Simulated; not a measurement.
**Single-point calculation, with input and output: K$_{2}$Pt**

- system: K$_{2}$Pt (3 atoms in the cell)
- method: DFT PBEsol, spin-orbit coupling, plane waves, PAW

The structure derives from a Materials Project entry. Figures and captions count atoms from 1; the log counts them from 0 in places.

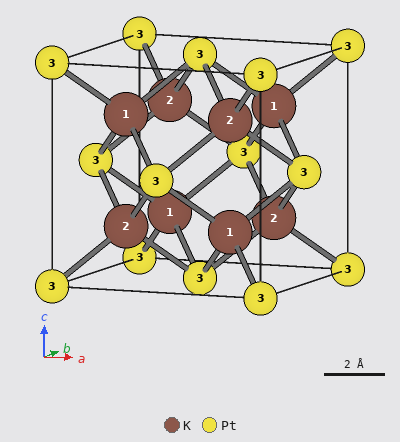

The structure (ball-and-stick view of the cell 4 times as large as that of the calculation, set on its symmetry axes, seen slightly off an axis; atoms are numbered from 1 in the order of the input). An atom can appear more than once, as a periodic image. Near neighbours in the periodic cell (some may lie outside the picture): K has 4 Pt at 3.27 Å; Pt has 8 K at 3.27 Å.

## Key numbers

```csv
quantity,value
outcome,converged
space group (tolerance 0.01 Å),Fm-3m (225)
electrons treated,36
free energy,−15449.2048 eV
Fermi energy,5.354 eV
gap on the k-point mesh,0.91 eV
net moment of the cell,0.00 μB
integrated absolute moment,0.00 μB
pressure,−0.48 GPa
largest force (length of the vector),under 0.001 eV/Å
hardware,"4 threads of Arm Neoverse V2, 112 GiB of memory available, shared host"
wall time,13 s (CPU time 47 s)
peak memory,0.7 GiB
```

## Input
```yaml
crystal:
  lattice:
    - [0.0, 3.7814632783, 3.7814632783]
    - [3.7814632783, 0.0, 3.7814632783]
    - [3.7814632783, 3.7814632783, 0.0]
  atoms:
    - { symbol: K, position: [0.75, 0.75, 0.75] }
    - { symbol: K, position: [0.25, 0.25, 0.25] }
    - { symbol: Pt, position: [0.0, 0.0, 0.0] }
basis:
  ecutwfc: 420
  ecutrho_ratio: 4
kpoints:
  mp_grid: { grid: [6, 6, 6] }
hamiltonian:
  xc: pbesol
scf:
  occupations: { method: gaussian, width: 0.05 }
output:
  forces: true
  stress: true
  eigenvalues: true
  populations: true
  eigenstates:
    kpoints:
      - [0.0, -0.5, -0.5]
      - [0.0, -0.492777937, -0.492777937]
      - [0.0, -0.507222063, -0.507222063]
      - [0.007222063, -0.5, -0.492777937]
      - [-0.007222063, -0.5, -0.507222063]
      - [0.007222063, -0.492777937, -0.5]
      - [-0.007222063, -0.507222063, -0.5]
      - [0.00510677, -0.49489323, -0.489786461]
      - [-0.00510677, -0.50510677, -0.510213539]
      - [0.00510677, -0.489786461, -0.49489323]
      - [-0.00510677, -0.510213539, -0.50510677]
      - [0.010213539, -0.49489323, -0.49489323]
      - [-0.010213539, -0.50510677, -0.50510677]
      - [0.00833932, -0.49166068, -0.49166068]
      - [-0.00833932, -0.50833932, -0.50833932]
      - [0.0, 0.0, -0.5]
      - [0.0, 0.007222063, -0.492777937]
      - [0.0, -0.007222063, -0.507222063]
      - [0.007222063, 0.0, -0.492777937]
      - [-0.007222063, 0.0, -0.507222063]
      - [0.007222063, 0.007222063, -0.5]
      - [-0.007222063, -0.007222063, -0.5]
      - [0.00510677, 0.00510677, -0.489786461]
      - [-0.00510677, -0.00510677, -0.510213539]
      - [0.00510677, 0.010213539, -0.49489323]
      - [-0.00510677, -0.010213539, -0.50510677]
      - [0.010213539, 0.00510677, -0.49489323]
      - [-0.010213539, -0.00510677, -0.50510677]
      - [0.00833932, 0.00833932, -0.49166068]
      - [-0.00833932, -0.00833932, -0.50833932]
    de_dk: true
    e_range: [-1.056198214324, 1.056980860596]
magnetization:
  noncollinear: true
  spin_orbit: true
```

Launched with:
```bash
dft run input.yaml --threads 4 --pin off --max-ram 9216MiB --backend cpu --events-out ev --progress --plain --runs-dir out
```

## Log
```
Engine: dft, aarch64-unknown-linux-gnu
Pseudopotentials: kind: paw_fr
Pseudopotential: K, paw_fr, valence charge 9, recommended cutoff 420 eV (normal), K.paw#standard-fr
Pseudopotential: Pt, paw_fr, valence charge 18, recommended cutoff 420 eV (normal), Pt.paw#standard-fr
Functional definition: PBEsol
  exchange = pbesol_x
  correlation = pbesol_c
non-collinear run that drives no moment, with spin-orbit: no starting moment large enough to seed its density (crystal.atoms[].spin), no starting occupations that ask for one, no magnetisation constraint and no magnetic field, so the semilocal B_xc is pinned to zero
Crystal: 3 atoms, lattice volume = 108.146 Å³
Basis set: ecut = 420 eV, 2085 PW (Γ), exchange–correlation on 72×72×72 points (8 copies of the dense FFT grid, shifted against one another)
Bands: 44, of which v1, the nominal top of the filled ones, is band 36 counted from 1 (35 counted from 0)
Symmetry: 48 space group operations + 48 with time reversal
Magnetic group: BNS 225.117 (UNI 1619), of the structure as read, at distance tolerance 4.8e-5 Å
k-points: 16 of 216
Projection manifold: j_resolved (fully-relativistic pseudo-atomic orbitals)
Non-local potential: K, projectors of the file, l = 0: 3, l = 1: 4, l = 2: 4
Non-local potential: Pt, projectors of the file, l = 0: 3, l = 1: 4, l = 2: 4, l = 3: 2
PAW form: soft (Blöchl's): semilocal exchange-correlation on the pseudo side does not see the compensation charge
PAW frozen core: K, regenerated for the run's functional, and the local potential with it (the file was generated under x = pbe(κ = 0.804, μ = 0.2195149727645171), c = pbe(β = 0.06672455060314922))
PAW frozen core: Pt, regenerated for the run's functional, and the local potential with it (the file was generated under x = pbe(κ = 0.804, μ = 0.2195149727645171), c = pbe(β = 0.06672455060314922))
PAW one-centre angular grid: K, 110 points (default); XC on 64 Gauss nodes
PAW one-centre angular grid: Pt, 590 points (default); XC on 64 Gauss nodes
Initial density: superposition of atomic densities (chi_scale 0.1, normalization cell, long waves kept (reshape's long-wave potential 0.00 eV rms))
Initial wavefunctions: pseudopotential atomic-orbital guess
Functional: x = pbesol(κ = 0.804, μ = 0.12345679012345678), c = pbesol(β = 0.046)
SCF iter   1: F=—  HF=-15454.052575 eV  |F-HF|=—  |Δ(HF+E_count)|=         —  Δρ=1.44e-1  dr2=4.67e1  dr2_m=0.00e0 (ungated)  ethr=3.10e-3  |M|=0.00e0 ∫|m|=0.00e0 μB  |m|>n=0.0e0 m-floor=0.0e0 τ_xc=0.0e0  β_m=0.30  ⟨swp⟩=9.9  Hψ=1810  notcnv=0
preconditioner: auto → Kerker (q_TF=auto, 2.271 Å⁻¹)  [metal: Δε(μ)=0.039 eV  Ē_g=10.456 eV  σ=0.050 eV  W_gap=0.37  n_scr=14 (ndim 8)  ℏωp=17.5 eV  f_vac=0.016  D(μ)=3.99/eV (n_scr^D=26)]
spin=Noncollinear: Kerker preconditioning applied to the charge; magnetization (m_x, m_y, m_z) channels mix plain (no charge-response kernel on spin).
SCF iter   2: F=—  HF=-15449.236673 eV  |F-HF|=—  |Δ(HF+E_count)|=    4.82e0  Δρ=1.68e-2  dr2=4.72e-1  dr2_m=0.00e0 (ungated)  ethr=3.10e-3  |M|=0.00e0 ∫|m|=0.00e0 μB  |m|>n=0.0e0 m-floor=0.0e0 τ_xc=0.0e0  β_m=0.30  ⟨swp⟩=3.0  Hψ=868  notcnv=0  defer=34
preconditioner: auto → none  [insulator: Δε(μ)=0.848 eV  Ē_g=10.640 eV  σ=0.050 eV  W_gap=1.00  n_scr=14 (ndim 8)  ℏωp=17.5 eV  f_vac=0.025  D(μ)=0.00/eV (n_scr^D=0)  ε∞_Penn≈3.7]
SCF iter   3: F=—  HF=-15449.169060 eV  |F-HF|=—  |Δ(HF+E_count)|=   6.76e-2  Δρ=9.75e-3  dr2=1.67e-1  dr2_m=0.00e0 (ungated)  ethr=1.31e-3  |M|=0.00e0 ∫|m|=0.00e0 μB  |m|>n=0.0e0 m-floor=0.0e0 τ_xc=0.0e0  β_m=0.51  ⟨swp⟩=3.0  Hψ=651  notcnv=0  defer=38
SCF iter   4: F=—  HF=-15449.209653 eV  |F-HF|=—  |Δ(HF+E_count)|=   4.06e-2  Δρ=5.26e-3  dr2=6.56e-2  dr2_m=0.00e0 (ungated)  ethr=4.63e-4  |M|=0.00e0 ∫|m|=0.00e0 μB  |m|>n=0.0e0 m-floor=0.0e0 τ_xc=0.0e0  β_m=0.64  ⟨swp⟩=2.6  Hψ=621  notcnv=0  defer=38
SCF iter   5: F=—  HF=-15449.206244 eV  |F-HF|=—  |Δ(HF+E_count)|=   3.41e-3  Δρ=1.63e-3  dr2=9.02e-3  dr2_m=0.00e0 (ungated)  ethr=1.82e-4  |M|=0.00e0 ∫|m|=0.00e0 μB  |m|>n=0.0e0 m-floor=0.0e0 τ_xc=0.0e0  β_m=0.82  ⟨swp⟩=2.0  Hψ=438  notcnv=0  defer=38
SCF iter   6: F=—  HF=-15449.205108 eV  |F-HF|=—  |Δ(HF+E_count)|=   1.14e-3  Δρ=6.98e-4  dr2=1.30e-3  dr2_m=0.00e0 (ungated)  ethr=2.50e-5  |M|=0.00e0 ∫|m|=0.00e0 μB  |m|>n=0.0e0 m-floor=0.0e0 τ_xc=0.0e0  β_m=0.74  ⟨swp⟩=2.0  Hψ=429  notcnv=0  defer=38
SCF iter   7: F=—  HF=-15449.204907 eV  |F-HF|=—  |Δ(HF+E_count)|=   2.00e-4  Δρ=3.40e-4  dr2=2.98e-4  dr2_m=0.00e0 (ungated)  ethr=3.61e-6  |M|=0.00e0 ∫|m|=0.00e0 μB  |m|>n=0.0e0 m-floor=0.0e0 τ_xc=0.0e0  β_m=0.87  ⟨swp⟩=1.6  Hψ=375  notcnv=0  defer=38
SCF iter   8: F=—  HF=-15449.204863 eV  |F-HF|=—  |Δ(HF+E_count)|=   4.45e-5  Δρ=6.96e-5  dr2=1.63e-5  dr2_m=0.00e0 (ungated)  ethr=8.27e-7  |M|=0.00e0 ∫|m|=0.00e0 μB  |m|>n=0.0e0 m-floor=0.0e0 τ_xc=0.0e0  β_m=0.91  ⟨swp⟩=2.0  Hψ=424  notcnv=0  defer=38
SCF iter   9: F=—  HF=-15449.204848 eV  |F-HF|=—  |Δ(HF+E_count)|=   1.45e-5  Δρ=5.01e-6  dr2=6.57e-8  dr2_m=0.00e0 (ungated)  ethr=4.52e-8  |M|=0.00e0 ∫|m|=0.00e0 μB  |m|>n=0.0e0 m-floor=0.0e0 τ_xc=0.0e0  β_m=0.88  ⟨swp⟩=2.0  Hψ=429  notcnv=0  defer=38
SCF iter  10: F=—  HF=-15449.204773 eV  |F-HF|=—  |Δ(HF+E_count)|=   7.59e-5  Δρ=1.03e-6  dr2=1.52e-9  dr2_m=0.00e0 (ungated)  ethr=1.83e-10  |M|=0.00e0 ∫|m|=0.00e0 μB  |m|>n=0.0e0 m-floor=0.0e0 τ_xc=0.0e0  β_m=0.94  ⟨swp⟩=2.0  Hψ=444  notcnv=0  defer=38
SCF iter  11: F=—  HF=-15449.204773 eV  |F-HF|=—  |Δ(HF+E_count)|=  1.49e-10  Δρ=2.42e-7  dr2=1.09e-10  dr2_m=0.00e0 (ungated)  ethr=4.23e-12  |M|=0.00e0 ∫|m|=0.00e0 μB  |m|>n=0.0e0 m-floor=0.0e0 τ_xc=0.0e0  β_m=0.90  ⟨swp⟩=2.0  Hψ=429  notcnv=0  defer=38
SCF iter  12: F=-15449.204773 eV  HF=-15449.204773 eV  |F-HF|=5.46e-12  |Δ(HF+E_count)|=  1.09e-11  Δρ=1.76e-8  dr2=1.68e-13  dr2_m=0.00e0 (ungated)  ethr=1.00e-12  |M|=0.00e0 ∫|m|=0.00e0 μB  |m|>n=0.0e0 m-floor=0.0e0 τ_xc=0.0e0  ⟨swp⟩=13.2  Hψ=1725  notcnv=0
SCF 1 converged in 12 iterations: F = -15449.204773 eV  dr2 = 1.68e-13
  greatest PAW one-centre occupation: 1.000 electrons in one spin orbital (limit 2), on the Pt atom at site 2 (counted from 0), in its partial waves of l = 0
```

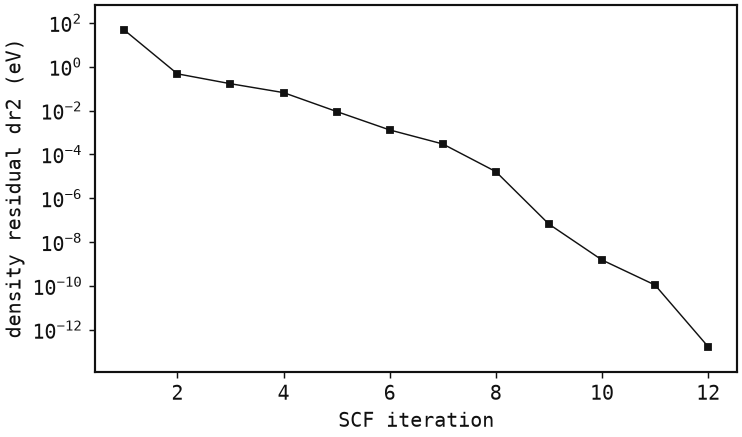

Convergence of the self-consistent field: density residual dr2 against the SCF iteration. The residual falls at every step.

```
NSCF: frozen V_eff on 30 k-points
SCF converged after 12 iterations
Magnetization: |M| = 0.0000 μB,  M = (+0.0000, +0.0000, +0.0000) μB
Absolute magnetization: 0.0000 μB (∫|m|)
  site 0: m = (+0.0000, +0.0000, +0.0000) μB, |m| = 0.0000 μB  (R = 1.35 Å)
  site 1: m = (+0.0000, +0.0000, +0.0000) μB, |m| = 0.0000 μB  (R = 1.35 Å)
  site 2: m = (+0.0000, +0.0000, +0.0000) μB, |m| = 0.0000 μB  (R = 1.35 Å)
Free energy (F): -15449.204773 eV
Harris-Foulkes:  -15449.204773 eV  (|F-HF|=5.46e-12)
Internal energy: -15449.204773 eV  (E = F + TS)
E sigma→0 (E₀):  -15449.204773 eV
Fermi energy:    5.354214 eV
--- Per-component energies (eV) ---
  E_band       = -610.913823
  E_kinetic    = 1151.192865
  E_local      = -4282.333749  (includes V_loc(G=0)·N_el)
  E_nonlocal   = 221.335930
  E_hartree    = 1638.274318
  E_xc         = -526.403477
  E_vxc        = -628.503747  (∫ρ·V_xc dr)
  E_paw        = -10867.750247  (= ΣΔE_a)
  E_vpaw       = -349.153897  (= ΣTr[D̂ρ^β])
  E_aug_tail   = 0.000145  (compensation charges beyond the density's cutoff)
  E_ewald      = -2784.029135
  E_core_change = 0.508577  (= ΣΔE_core)
  E_smearing   = -0.000000  (= −TS)
  E_closure    = -0.000000  (closes the sum)
  Σ components = -15449.204773   (vs F -15449.204773, Δ=0.00e0)
--- Forces (eV/Å), atoms counted from 1 ---
  atom   1  K      0.00000000    -0.00000000     0.00000000
  atom   2  K     -0.00000000     0.00000000    -0.00000000
  atom   3  Pt     0.00000000     0.00000000     0.00000000
  max |Σ_I F_I| component: 1.16e-18 eV/Å
--- Stress (GPa, compression-positive) ---
       -0.481131       0.000000       0.000000
       -0.000000      -0.481131       0.000000
       -0.000000       0.000000      -0.481131
  P = ⅓ Tr σ = -0.4811 GPa (-4.811 kbar)
--- Band table (eV; the first three rows and the last of 16) ---
  k-point 0: bands = ["-90.5574", "-90.5574", "-55.9470", "-55.9470", "-40.9589", "-40.9589", "-40.9589", "-40.9589", "-25.0603", "-25.0603", "-24.9929", "-24.9929", "-8.9096", "-8.9096", "-8.6926", "-8.6926", "-8.6507", "-8.6507", "-8.6507", "-8.6507", "-8.4218", "-8.4218", "-8.4218", "-8.4218", "2.2191", "2.2191", "3.6003", "3.6003", "3.6003", "3.6003", "4.7704", "4.7704", "4.7704", "4.7704", "4.8568", "4.8568", "7.6116", "7.6116", "8.1580", "8.1580", "8.1580", "8.1580", "10.0011", "10.0011"]
  k-point 1: bands = ["-90.5574", "-90.5574", "-55.9470", "-55.9470", "-40.9589", "-40.9589", "-40.9589", "-40.9589", "-25.0555", "-25.0555", "-24.9973", "-24.9973", "-8.8964", "-8.8964", "-8.7110", "-8.7110", "-8.6380", "-8.6380", "-8.6364", "-8.6364", "-8.4444", "-8.4444", "-8.4383", "-8.4383", "2.4517", "2.4517", "3.5955", "3.5955", "3.6009", "3.6009", "4.7618", "4.7618", "4.7809", "4.7809", "4.8430", "4.8430", "7.2089", "7.2089", "7.9863", "7.9863", "8.3125", "8.3125", "10.3897", "10.3897"]
  k-point 2: bands = ["-90.5574", "-90.5574", "-55.9470", "-55.9470", "-40.9589", "-40.9589", "-40.9589", "-40.9589", "-25.0428", "-25.0428", "-25.0093", "-25.0093", "-8.8609", "-8.8609", "-8.7567", "-8.7567", "-8.6041", "-8.6041", "-8.5967", "-8.5967", "-8.4974", "-8.4974", "-8.4824", "-8.4824", "3.0112", "3.0112", "3.5995", "3.5995", "3.6020", "3.6020", "4.7500", "4.7500", "4.8035", "4.8035", "4.8213", "4.8213", "6.3051", "6.3051", "8.2257", "8.2257", "8.6522", "8.6522", "10.4448", "10.4448"]
  k-point 15: bands = ["-90.5574", "-90.5574", "-55.9470", "-55.9470", "-40.9589", "-40.9589", "-40.9589", "-40.9589", "-25.0309", "-25.0309", "-25.0201", "-25.0201", "-8.8832", "-8.8832", "-8.8715", "-8.8715", "-8.6532", "-8.6532", "-8.5641", "-8.5641", "-8.4264", "-8.4264", "-8.4196", "-8.4196", "3.5553", "3.5553", "3.5588", "3.5588", "3.8547", "3.8547", "4.6401", "4.6401", "4.7332", "4.7332", "4.8339", "4.8339", "6.5235", "6.5235", "7.6576", "7.6576", "7.8246", "7.8246", "9.3590", "9.3590"]
--- Löwdin populations: 3 sites ---
  site symbol       q [e]
     0      K      8.3389
     1      K      8.3389
     2     Pt     19.1128
  spilling = 0.005819 (of n_electrons = 36.000000)
```

## File populations.tsv
```
# site	symbol	l	j	q
# orbitals = lowdin
# n_electrons = 36.000000
# spilling = 0.005819
0	K	0_3S	0.5	1.985005
0	K	0_4S	0.5	0.367333
0	K	1_3P	0.5	1.995718
0	K	1_3P	1.5	3.990818
1	K	0_3S	0.5	1.985005
1	K	0_4S	0.5	0.367333
1	K	1_3P	0.5	1.995718
1	K	1_3P	1.5	3.990818
2	Pt	0_5S	0.5	1.982892
2	Pt	0_6S	0.5	1.435302
2	Pt	1_5P	0.5	1.998409
2	Pt	1_5P	1.5	3.994966
2	Pt	2_5D	1.5	3.929017
2	Pt	2_5D	2.5	5.772177
```
